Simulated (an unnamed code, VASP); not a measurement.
# BP: VASP beside the unnamed code

Wanted: the spread between two codes on one cell, functional and k mesh. The cell is taken from a series of runs on this material, whose earlier steps may have relaxed or scaled it; both programs get it as it stands.

Main program and level: unnamed code; plane waves, with VASP 6.6.1 beside it; single point at LDA and single point at PBEsol.

### Step 1. The structure

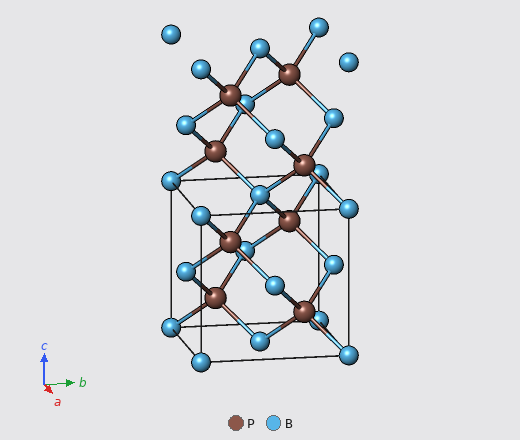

The starting structure, seen slightly off an axis (phosphorus brown, boron blue). 1×1×2 cells are drawn. This picture shows the conventional cell, with its axes. Bonds to atoms that aren't drawn are left out. Some periodic images of atoms are drawn too.

### Step 2. The unnamed code: single point, LDA

The unnamed code runs on its default PAW (the set named soft_2) files.

With cell and atoms fixed, the geometry can't cause a difference; cores, projectors, grids and the points listed under the comparison can.

Input file input.yaml:

```yaml
crystal:
  lattice:
    - [0.0, 2.23373687, 2.23373687]
    - [2.23373687, 0.0, 2.23373687]
    - [2.23373687, 2.23373687, 0.0]
  atoms:
    - { symbol: P, position: [0.75, 0.75, 0.75] }
    - { symbol: B, position: [0.0, 0.0, 0.0] }
hamiltonian:
  xc: lda
  pseudopotentials: { kind: paw }
kpoints:
  mp_grid: { grid: [8, 8, 8] }
scf:
  occupations: { method: gaussian, width: 0.03 }
  n_extra_bands: 4
output:
  forces: true
  stress: true
  eigenvalues: true
```

On the command line:

```console
$ dft run input.yaml --threads 2 --pin off --max-ram 4608MiB --backend cpu --events-out ev --progress --plain --runs-dir out
```

Numbers of over 12 decimals in the logs are rounded to 6 here.

What it wrote:

```text
scf.n_extra_bands = 4 over 4 filled bands (N_el = 8.0): the run solves 8 bands
Engine: dft, aarch64-unknown-linux-gnu
Pseudopotentials: kind: paw
Pseudopotential: P, paw, valence charge 5, recommended cutoff 420 eV (normal), P.paw
Pseudopotential: B, paw, valence charge 3, recommended cutoff 420 eV (normal), B.paw
Functional definition: SPW92
  exchange = slater_x
  correlation = pw_c
Crystal: 2 atoms, lattice volume = 22.291 Å³
Basis set: ecut = 420 eV, 411 PW (Γ)
Bands: 8, of which v1, the nominal top of the filled ones, is band 4 counted from 1 (3 counted from 0)
Symmetry: 24 space group operations
Space group: F-43m (ITA 216), of the structure as read, at distance tolerance 2.8e-5 Å
k-points: 29 of 512 (time reversal used)
Non-local potential: P, projectors of the file, l = 0: 2, l = 1: 2, l = 2: 2
Non-local potential: B, projectors of the file, l = 0: 2, l = 1: 2, l = 2: 1
PAW form: soft (Blöchl's): semilocal exchange-correlation on the pseudo side does not see the compensation charge
PAW frozen core: P, regenerated for the run's functional, and the local potential with it (the file was generated under x = pbe(κ = 0.804, μ = 0.219515), c = pbe(β = 0.066725))
PAW frozen core: B, regenerated for the run's functional, and the local potential with it (the file was generated under x = pbe(κ = 0.804, μ = 0.219515), c = pbe(β = 0.066725))
PAW one-centre angular grid: P, 110 points (default); XC on 64 Gauss nodes
PAW one-centre angular grid: B, 110 points (default); XC on 64 Gauss nodes
Initial density: superposition of atomic densities (neutral atoms: chi_scale 0, normalization atom), corrected by the library's trained network
Initial wavefunctions: pseudopotential atomic-orbital guess
Functional: x = slater, c = lda
SCF iter   1: F=—  HF=-876.633727 eV  |F-HF|=—  |Δ(HF+E_count)|=         —  Δρ=5.37e-3  dr2=4.80e-3  ethr=1.77e-3  ⟨swp⟩=6.3  Hψ=2156  notcnv=0
preconditioner: auto → none  [insulator: Δε(μ)=1.157 eV  Ē_g=13.060 eV  σ=0.030 eV  W_gap=1.00  n_scr=0 (ndim 8)  ℏωp=22.2 eV  f_vac=0.000  D(μ)=0.00/eV (n_scr^D=0)  ε∞_Penn≈3.9]
SCF iter   2: F=—  HF=-876.632878 eV  |F-HF|=—  |Δ(HF+E_count)|=   8.50e-4  Δρ=2.40e-3  dr2=7.59e-4  ethr=6.01e-5  ⟨swp⟩=2.4  Hψ=624  notcnv=0
SCF iter   3: F=—  HF=-876.632711 eV  |F-HF|=—  |Δ(HF+E_count)|=   1.67e-4  Δρ=1.06e-3  dr2=1.16e-4  ethr=9.49e-6  ⟨swp⟩=2.1  Hψ=326  notcnv=0
SCF iter   4: F=—  HF=-876.632696 eV  |F-HF|=—  |Δ(HF+E_count)|=   1.49e-5  Δρ=3.77e-4  dr2=1.66e-5  ethr=1.44e-6  ⟨swp⟩=1.0  Hψ=232  notcnv=0
SCF iter   5: F=—  HF=-876.632693 eV  |F-HF|=—  |Δ(HF+E_count)|=   2.81e-6  Δρ=6.97e-5  dr2=7.56e-7  ethr=2.08e-7  ⟨swp⟩=1.1  Hψ=238  notcnv=0
SCF iter   6: F=-876.632693 eV  HF=-876.632693 eV  |F-HF|=1.10e-8  |Δ(HF+E_count)|=   1.03e-7  Δρ=8.03e-6  dr2=1.60e-8  ethr=1.25e-9  ⟨swp⟩=6.8  Hψ=1310  notcnv=0
SCF 1 converged in 6 iterations: F = -876.632693 eV  dr2 = 1.60e-8
  greatest PAW one-centre occupation: 0.772 electrons in one spin orbital (limit 2), on the P atom at site 0 (counted from 0), in its partial waves of l = 0
SCF converged after 6 iterations
Free energy (F): -876.632693 eV
Harris-Foulkes:  -876.632693 eV  (|F-HF|=1.10e-8)
Internal energy: -876.632693 eV  (E = F + TS)
E sigma→0 (E₀):  -876.632693 eV
Fermi energy:    10.288740 eV
--- Per-component energies (eV) ---
  E_band       = 24.483604
  E_kinetic    = 124.453589
  E_local      = -66.838205  (includes V_loc(G=0)·N_el)
  E_nonlocal   = 47.233220
  E_hartree    = 16.404502
  E_xc         = -95.229770
  E_vxc        = -101.603972  (∫ρ·V_xc dr)
  E_paw        = -612.820754  (= ΣΔE_a)
  E_vpaw       = -11.570197  (= ΣTr[D̂ρ^β])
  E_aug_tail   = -0.000000  (compensation charges beyond the density's cutoff)
  E_ewald      = -289.998461
  E_core_change = 0.163186  (= ΣΔE_core)
  E_smearing   = -0.000000  (= −TS)
  E_closure    = -0.000000  (closes the sum)
  Σ components = -876.632693   (vs F -876.632693, Δ=0.00e0)
--- Forces (eV/Å), atoms counted from 1 ---
  atom   1  P      0.00000000    -0.00000000    -0.00000000
  atom   2  B     -0.00000000     0.00000000     0.00000000
  max |Σ_I F_I| component: 3.89e-16 eV/Å
--- Stress (GPa, compression-positive) ---
        2.802276      -0.000000      -0.000000
        0.000000       2.802276       0.000000
       -0.000000       0.000000       2.802276
  P = ⅓ Tr σ = 2.8023 GPa (28.023 kbar)
--- Band table (eV; the first three rows and the last of 29) ---
  k-point 0: bands = ["-6.1110", "9.7054", "9.7054", "9.7054", "13.1574", "13.1574", "13.1574", "17.7812"]
  k-point 1: bands = ["-5.8195", "7.8157", "9.2626", "9.2626", "13.7413", "13.7669", "13.7669", "18.4676"]
  k-point 2: bands = ["-4.9624", "4.7412", "8.5552", "8.5552", "13.9039", "14.5313", "14.5313", "19.6109"]
  k-point 28: bands = ["-0.7166", "1.5774", "3.7460", "3.9428", "14.9308", "16.4684", "17.1477", "17.4187"]
```

It took 0.98 s on 2 threads of Arm Neoverse N1, shared host; peak memory 0.25 GiB.

The run ends at a pressure of 2.80 GPa.

### Step 3. VASP: single point, LDA

The same cell, functional (in two slightly different forms), mesh and smearing now go to VASP, with its own data sets and cutoff.

Lines of VASP's logs that name or quote its potential files are left out.

Input file INCAR:

```
SYSTEM = BP
PREC = Accurate
ENCUT = 420
EDIFF = 1E-06
NELM = 100
ISMEAR = 0
SIGMA = 0.03
LREAL = .FALSE.
ALGO = Normal
GGA = CA
NBANDS = 10
LORBIT = 11
LWAVE = .FALSE.
LCHARG = .FALSE.
KPAR = 2
ISIF = 2
```

Input file POSCAR:

```
BP
1.0
    0.0000000000      2.2337368700      2.2337368700
    2.2337368700      0.0000000000      2.2337368700
    2.2337368700      2.2337368700      0.0000000000
P B
1 1
Direct
    0.7500000000      0.7500000000      0.7500000000
    0.0000000000      0.0000000000      0.0000000000
```

Input file KPOINTS:

```
Automatic mesh
0
Gamma
8 8 8
0 0 0
```

The projector-augmented-wave data sets are P_GW and B_GW (LDA family, release 64).

On the command line:

```console
$ mpirun -np 2 vasp_std
```

What it wrote:

```text
[banner, memory and clock lines left out]
running    2 mpi-ranks, on    1 nodes
 distrk:  each k-point on    1 cores,    2 groups
 distr:  one band on    1 cores,    1 groups

 POSCAR found type information on POSCAR P B
 POSCAR found :  2 types and       2 ions
 LDA part: xc-table for (Slater(with rela. corr.)+CA(PZ))
 , standard interpolation
 POSCAR, INCAR and KPOINTS ok, starting setup
 FFT: planning ... GRIDC
 FFT: planning ... GRID_SOFT
 FFT: planning ... GRID
 WAVECAR not read
 entering main loop
       N       E                     dE             d eps       ncg     rms          rms(c)
DAV:   1     0.115309340456E+02    0.11531E+02   -0.38792E+03   580   0.684E+02
DAV:   2    -0.146882524905E+02   -0.26219E+02   -0.24549E+02   970   0.151E+02
DAV:   3    -0.153523256299E+02   -0.66407E+00   -0.66291E+00   766   0.210E+01
DAV:   4    -0.153596434918E+02   -0.73179E-02   -0.73155E-02   874   0.253E+00
DAV:   5    -0.153597334784E+02   -0.89987E-04   -0.89982E-04   754   0.221E-01    0.488E+00
DAV:   6    -0.145286042168E+02    0.83113E+00   -0.19575E+00   896   0.807E+00    0.213E+00
DAV:   7    -0.144003605787E+02    0.12824E+00   -0.29328E-01   862   0.320E+00    0.768E-01
DAV:   8    -0.143849412219E+02    0.15419E-01   -0.39164E-02   802   0.122E+00    0.987E-02
DAV:   9    -0.143849735425E+02   -0.32321E-04   -0.70354E-04   716   0.224E-01    0.478E-02
DAV:  10    -0.143849883833E+02   -0.14841E-04   -0.92848E-05   768   0.828E-02    0.843E-03
DAV:  11    -0.143849869316E+02    0.14517E-05   -0.81225E-06   804   0.196E-02    0.352E-03
DAV:  12    -0.143849867998E+02    0.13179E-06   -0.60938E-07   436   0.629E-03
   1 F= -.14384987E+02 E0= -.14384987E+02  d E =-.243067E-11
```

Parts of OUTCAR (step 3):

```text
ion  position               nearest neighbor table
   1  0.750  0.750  0.750-   2 1.93   2 1.93   2 1.93   2 1.93
   2  0.000  0.000  0.000-   1 1.93   1 1.93   1 1.93   1 1.93

  LATTYP: Found a face centered cubic cell.
 ALAT       =     4.4674737400

 Subroutine GETGRP returns: Found 24 space group operations
 (whereof 24 operations were pure point group operations)

The static configuration has the point symmetry T_d .

 Found     29 irreducible k-points:

   k-points           NKPTS =     29   k-points in BZ     NKDIM =     29   number of bands    NBANDS=     10

   dimension x,y,z NGX =    24 NGY =   24 NGZ =   24
   dimension x,y,z NGXF=    48 NGYF=   48 NGZF=   48

   ENCUT  =  420.0 eV  30.87 Ry    5.56 a.u.   5.28  5.28  5.28*2*pi/ulx,y,z

   NELECT =       8.0000    total number of electrons

 k-points in reciprocal lattice and weights: Automatic mesh
   0.00000000  0.00000000  0.00000000       0.002
   0.12500000  0.00000000  0.00000000       0.016
   0.25000000  0.00000000  0.00000000       0.016
   0.37500000  0.00000000  0.00000000       0.016
   0.50000000  0.00000000  0.00000000       0.008
   0.12500000  0.12500000  0.00000000       0.012
   0.25000000  0.12500000  0.00000000       0.047
   0.37500000  0.12500000  0.00000000       0.047
   0.50000000  0.12500000  0.00000000       0.047
[...]
-0.37500000  0.50000000  0.12500000       0.023
  -0.25000000  0.50000000  0.25000000       0.012

 average (electrostatic) potential at core
       1 -72.3262       2 -29.7348

 E-fermi :   7.7288

 k-point     1 :       0.0000    0.0000    0.0000
  band No.  band energies     occupation
      1      -8.2087      2.00000
      2       7.6032      2.00000
      3       7.6032      2.00000
      4       7.6032      2.00000
      5      11.0570      0.00000
      6      11.0570      0.00000
      7      11.0570      0.00000
      8      15.7025      0.00000
      9      19.2142      0.00000
    ...

 k-point     2 :       0.1250    0.0000    0.0000
  band No.  band energies     occupation
      1      -7.9170      2.00000
      2       5.7144      2.00000
      3       7.1609      2.00000
      4       7.1609      2.00000
      5      11.6437      0.00000
      6      11.6670      0.00000
      7      11.6670      0.00000
      8      16.3865      0.00000
      9      18.8386      0.00000
    ...

 k-point     3 :       0.2500    0.0000    0.0000
  band No.  band energies     occupation
      1      -7.0591      2.00000
      2       2.6403      2.00000
      3       6.4538      2.00000
      4       6.4538      2.00000
      5      11.8100      0.00000
      6      12.4310      0.00000
      7      12.4310      0.00000
      8      17.5260      0.00000
      9      18.5810      0.00000
    ...

  Total        0.4075834      0.4075834      0.4075834      0.0000000      0.0000000      0.0000000
  in kB       29.2955058     29.2955058     29.2955058      0.0000000      0.0000000      0.0000000
  external PRESSURE =      29.2955058 kB  Pullay stress =       0.0000000 kB

  energy-cutoff  :      420.00
  volume of cell :       22.29
      direct lattice vectors                 reciprocal lattice vectors
     0.000000000  2.233736870  2.233736870    -0.223840152  0.223840152  0.223840152
     2.233736870  0.000000000  2.233736870     0.223840152 -0.223840152  0.223840152
     2.233736870  2.233736870  0.000000000     0.223840152  0.223840152 -0.223840152

 POSITION                                       TOTAL-FORCE (eV/Angst)
 -----------------------------------------------------------------------------------
      3.35061      3.35061      3.35061        -0.000000     -0.000000      0.000000
      0.00000      0.00000      0.00000         0.000000      0.000000     -0.000000
 -----------------------------------------------------------------------------------
    total drift:                               -0.000000     -0.000000     -0.000000

  FREE ENERGIE OF THE ION-ELECTRON SYSTEM (eV)
  ---------------------------------------------------
  free  energy   TOTEN  =       -14.3849867998 eV

  energy  without entropy=      -14.3849867998  energy(sigma->0) =      -14.38498680

 total charge
# of ion       s       p       d       tot
------------------------------------------
    1        1.086   1.809   0.159   3.054
    2        0.639   1.256   0.000   1.896
--------------------------------------------------
tot          1.725   3.065   0.159   4.949

[... 3 further parts left out ...]
```

The run ends at a pressure of 2.93 GPa.

### Step 4. Side by side

Known differences besides the PAW data sets themselves: the two LDA forms differ slightly; the unnamed code makes its cores anew for this functional, VASP keeps those of its LDA data sets. Total energies have different zeros and are not compared.

Both answers:

```tsv
quantity	unnamed code	VASP	difference
pressure (GPa)	2.80	2.93	-0.13
gap on the k mesh (eV)	1.167	1.168	0.000
```

The unnamed code's pressure holds a Pulay correction of 0.18 GPa; VASP's holds none.

### Step 5. What moves the difference

How far does this hang on the set-up? Further runs change one program's set-up at a time, as the table lists.

```tsv
run	difference in gap on the k mesh (eV)
as above	-4.4e-4
VASP with the data sets P_h and B_h and a cutoff of 910 eV	0.0016
```

### Step 6. VASP: single point, PBEsol

A single point gives forces, pressure and levels at one fixed geometry, so differences don't come from the geometry; what else differs is listed under the comparison. The cell compared in this pair holds 23.45 Å³, against 22.29 Å³ for the pair before.

INCAR: that of step 3 with these lines changed.

```diff
@@ -9,3 +9,3 @@
 ALGO = Normal
-GGA = CA
+GGA = PS
 NBANDS = 10
```

Input file POSCAR:

```
BP
1.0
    0.0000000000      2.2719169700      2.2719169700
    2.2719169700      0.0000000000      2.2719169700
    2.2719169700      2.2719169700      0.0000000000
P B
1 1
Direct
    0.7500000000      0.7500000000      0.7500000000
    0.0000000000      0.0000000000      0.0000000000
```

Input file KPOINTS:

```
Automatic mesh
0
Gamma
12 12 12
0 0 0
```

Potentials, in the order of the species: P_GW and B_GW (PBE family, release 64).

On the command line:

```console
$ mpirun -np 2 vasp_std
```

What it wrote:

```text
[banner, memory and clock lines left out]
running    2 mpi-ranks, on    1 nodes
[...]
|                                                                             |
|               ----> ADVICE to this user running VASP <----                  |
|                                                                             |
|     You enforced a specific xc type in the INCAR file but a different       |
|     [... a line on the potential file left out ...]
|     I HOPE YOU KNOW WHAT YOU ARE DOING!                                     |
|                                                                             |

 LDA part: xc-table for (Slater+PW92), standard interpolation
 POSCAR, INCAR and KPOINTS ok, starting setup
[...]
entering main loop
       N       E                     dE             d eps       ncg     rms          rms(c)
DAV:   1     0.116399675576E+02    0.11640E+02   -0.38841E+03  1440   0.695E+02
DAV:   2    -0.136755196008E+02   -0.25315E+02   -0.24178E+02  2312   0.152E+02
DAV:   3    -0.143891913904E+02   -0.71367E+00   -0.71157E+00  1962   0.212E+01
DAV:   4    -0.143992456292E+02   -0.10054E-01   -0.10051E-01  2202   0.268E+00
[...]
DAV:  10    -0.136739217795E+02   -0.52338E-04   -0.99909E-05  1758   0.810E-02    0.976E-03
DAV:  11    -0.136739211472E+02    0.63227E-06   -0.11554E-05  2256   0.234E-02    0.376E-03
DAV:  12    -0.136739215114E+02   -0.36417E-06   -0.79331E-07  1150   0.788E-03
   1 F= -.13673922E+02 E0= -.13673922E+02  d E =-.120836E-13
```

Parts of OUTCAR (step 6):

```text
  Total       -0.3683071     -0.3683071     -0.3683071      0.0000000      0.0000000      0.0000000
  in kB      -25.1601558    -25.1601558    -25.1601558      0.0000000      0.0000000      0.0000000
  external PRESSURE =     -25.1601558 kB  Pullay stress =       0.0000000 kB

 POSITION                                       TOTAL-FORCE (eV/Angst)
 -----------------------------------------------------------------------------------
      3.40788      3.40788      3.40788         0.000000      0.000000      0.000000
      0.00000      0.00000      0.00000        -0.000000     -0.000000     -0.000000
 -----------------------------------------------------------------------------------
    total drift:                               -0.000000     -0.000000     -0.000000

  FREE ENERGIE OF THE ION-ELECTRON SYSTEM (eV)
  ---------------------------------------------------
  free  energy   TOTEN  =       -13.6739215114 eV

  energy  without entropy=      -13.6739215114  energy(sigma->0) =      -13.67392151

[... 3 further parts left out ...]
[key lines of the parts left out:]
E-fermi :   7.1928
```

The run ends at a pressure of -2.52 GPa.

### Step 7. The unnamed code: single point, PBEsol

The same cell, functional, mesh and smearing now go to the unnamed code, which takes its cutoff from its data sets.

The cell is taken from a series of runs on this material, whose earlier steps may have relaxed or scaled it; both programs get it as it stands.

input.yaml, the sections that differ from step 2:

```yaml
crystal:
  lattice:
    - [0.0, 2.27191697, 2.27191697]
    - [2.27191697, 0.0, 2.27191697]
    - [2.27191697, 2.27191697, 0.0]
  atoms:
    - { symbol: P, position: [0.75, 0.75, 0.75] }
    - { symbol: B, position: [0.0, 0.0, 0.0] }
hamiltonian:
  xc: pbesol
  pseudopotentials: { kind: paw }
kpoints:
  mp_grid: { grid: [12, 12, 12] }
# scf, output: as in step 2
```

On the command line:

```console
$ dft run input.yaml --threads 2 --pin off --max-ram 4608MiB --backend cpu --events-out ev --progress --plain --runs-dir out
```

What it wrote:

```text
[...]
Crystal: 2 atoms, lattice volume = 23.453 Å³
Basis set: ecut = 420 eV, 459 PW (Γ), exchange–correlation on 48×48×48 points (8 copies of the dense FFT grid, shifted against one another)
Bands: 8, of which v1, the nominal top of the filled ones, is band 4 counted from 1 (3 counted from 0)
[... 1 set-up line as in the run before ...]
[...]
k-points: 72 of 1728 (time reversal used)
[...]
Free energy (F): -893.586415 eV
[...]
Internal energy: -893.586415 eV  (E = F + TS)
E sigma→0 (E₀):  -893.586415 eV
Fermi energy:    9.738102 eV
[...]
--- Stress (GPa, compression-positive) ---
       -2.581692       0.000000      -0.000000
       -0.000000      -2.581692       0.000000
       -0.000000       0.000000      -2.581692
  P = ⅓ Tr σ = -2.5817 GPa (-25.817 kbar)
--- Band table (eV; the first three rows and the last of 72) ---
[...]
[key lines of the parts left out:]
SCF converged after 6 iterations
```

It took 1.8 s on 2 threads of Arm Neoverse N1, shared host; peak memory 0.28 GiB.

The run ends at a pressure of -2.58 GPa.

### Step 8. Side by side

What differs besides the data sets and the points named for the pairs above, as far as they apply: the unnamed code makes its cores anew for this functional, VASP keeps those of its PBE data sets; VASP leaves aspherical gradient terms in its spheres out (LASPH is not set), the unnamed code keeps them. Total energies have different zeros and are not compared.

The two programs side by side:

```tsv
quantity	unnamed code	VASP	difference
pressure (GPa)	-2.58	-2.52	-0.07
gap on the k mesh (eV)	1.135	1.131	+0.004
```

The unnamed code's pressure holds a Pulay correction of 0.13 GPa; VASP's holds none.

### Step 9. What moves the difference

How far does this hang on the set-up? Further runs change one program's set-up at a time, as the table lists.

```tsv
run	difference in gap on the k mesh (eV)
as above	0.0035
VASP with the data sets P_h and B_h and a cutoff of 910 eV	0.0012
```

### Step 10. Results

```
difference in gap on the k mesh (single point, LDA)    : -4.4e-4 eV
difference in gap on the k mesh (single point, PBEsol) : 0.0035 eV
```

The difference in gap on the k mesh is 0.0035 eV (single point, PBEsol), within the 0.08 eV picked in this series as the mark of a large difference. For single point, LDA: VASP with the data sets P_h and B_h and a cutoff of 910 eV turns the difference in gap on the k mesh from -4.4e-4 to 0.0016 eV, so VASP's own sets bracket the unnamed code's value. For single point, PBEsol: with VASP with the data sets P_h and B_h and a cutoff of 910 eV the difference in gap on the k mesh shrinks in size, from 0.0035 to 0.0012 eV. Differences of this kind measure data sets and numerical settings, not the functional's error against experiment.

[Lines on the potential files, build, host, timing and source positions are cut from VASP's logs without a mark.]

[Logs are printed without paths, hosts, clocks, repeated set-up lines and the standing remarks that a program may print on its own settings, such as how far it seeks lower states.]

[Hosts, paths, dates, database ids (printed as entryN), source tags and the programs' standing remarks are cut or masked in the printed files.]
